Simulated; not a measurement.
Run report: CH12O3Si4, single-point calculation

System: CH12O3Si4.
Method: RKS BHLYP-D4/def2-TZVPP.

The geometry comes from this level: PBE0-D4/def2-TZVP.

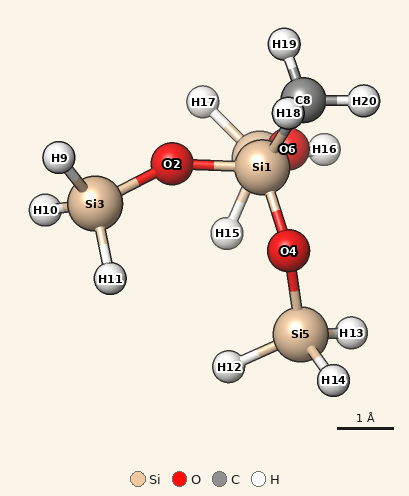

**Figure 1.** The input geometry (ball-and-stick view, seen at a tilt; atoms are numbered from 1 in the order of the input). Bond lengths as drawn: C–H 1.09 Å, C–Si 1.84 Å, H–Si 1.48 to 1.49 Å and O–Si 1.63 to 1.64 Å.

Input:
```yaml
crystal:
  periodic: [false, false, false]
  atoms:
    - {symbol: Si, position_ang: [0.223461, 0.102030, 1.014836]}
    - {symbol: O, position_ang: [1.130884, -0.900428, 0.107465]}
    - {symbol: Si, position_ang: [2.199423, -1.054231, -1.119306]}
    - {symbol: O, position_ang: [0.166637, 1.558906, 0.289920]}
    - {symbol: Si, position_ang: [-0.580245, 2.420543, -0.883431]}
    - {symbol: O, position_ang: [-1.278218, -0.522399, 1.091309]}
    - {symbol: Si, position_ang: [-2.320275, -1.416963, 0.198446]}
    - {symbol: C, position_ang: [0.918238, 0.277833, 2.708008]}
    - {symbol: H, position_ang: [3.500522, -1.524933, -0.580605]}
    - {symbol: H, position_ang: [1.679689, -2.049577, -2.089777]}
    - {symbol: H, position_ang: [2.394535, 0.249180, -1.806378]}
    - {symbol: H, position_ang: [-0.296054, 1.829660, -2.217500]}
    - {symbol: H, position_ang: [-2.049935, 2.424657, -0.662642]}
    - {symbol: H, position_ang: [-0.065375, 3.810242, -0.835879]}
    - {symbol: H, position_ang: [-2.296174, -0.971524, -1.221093]}
    - {symbol: H, position_ang: [-3.682946, -1.227393, 0.751330]}
    - {symbol: H, position_ang: [-1.952266, -2.854366, 0.259483]}
    - {symbol: H, position_ang: [1.909963, 0.734045, 2.673332]}
    - {symbol: H, position_ang: [1.005776, -0.697549, 3.191107]}
    - {symbol: H, position_ang: [0.273890, 0.908539, 3.324038]}
basis:
  gaussian: {orbitals: def2-TZVPP}
hamiltonian: {xc: {name: BHLYP}, dispersion: d4}
```

Run on 5 CPU threads and a GPU, shared host.

Command:
```bash
dft run in.yaml --threads 5 --pin off --events-out ev --progress --plain --max-ram 66560MiB --backend cuda --devices 0, --max-vram 37GiB
```

Output:
```
Functional definition: BHLYP
  name "BHLYP"
  cite "Becke, J. Chem. Phys. 98, 1372 (1993) doi:10.1063/1.464304"
  cite "Becke, Phys. Rev. A 38, 3098 (1988) doi:10.1103/PhysRevA.38.3098"
  cite "Lee, Yang & Parr, Phys. Rev. B 37, 785 (1988) doi:10.1103/PhysRevB.37.785"
  parameter a = 0.5
  exchange = (1 - a)*b88_x + a*exact_x
  correlation = lyp_c
2700 factors; their error is unknown
mean field evaluation 1: about -38881.7400 eV, gradient 8.3e1 eV
mean field evaluation 2: about -38878.8201 eV, gradient 9.2e1 eV
mean field evaluation 4: about -38893.0495 eV, gradient 2.9e0 eV
mean field evaluation 8: about -38893.0656 eV, gradient 1.1e-1 eV
mean field evaluation 16: about -38893.2891 eV, gradient 2.2e-4 eV
mean field -38893.28905816 eV, -1429.3020100692 hartree, gradient 4.1e-5 eV, S^2 0.000000; 0 other end points of the search recorded, 0 dependent functions left out
reference -38893.28933079 eV, -1429.3020200881 hartree; 49, 49 occupied and 411, 411 virtual orbitals, 2700 factors
Total energy: -38894.07589232 eV, -1429.3309256914 hartree
```

Summary:

- outcome: converged
- total energy: −38894.0759 eV
- mean-field energy: −38893.2893 eV
- dispersion energy: −0.7866 eV
- SCF solution under orbital rotations: stable
- wall time: 4.2 s (CPU time 5.1 s)
- peak memory: 1.4 GiB

Hardware used: one NVIDIA H100 GPU, with 5 threads of AMD EPYC 7R13. The machine and GPU were shared with other jobs. The program was a development build.
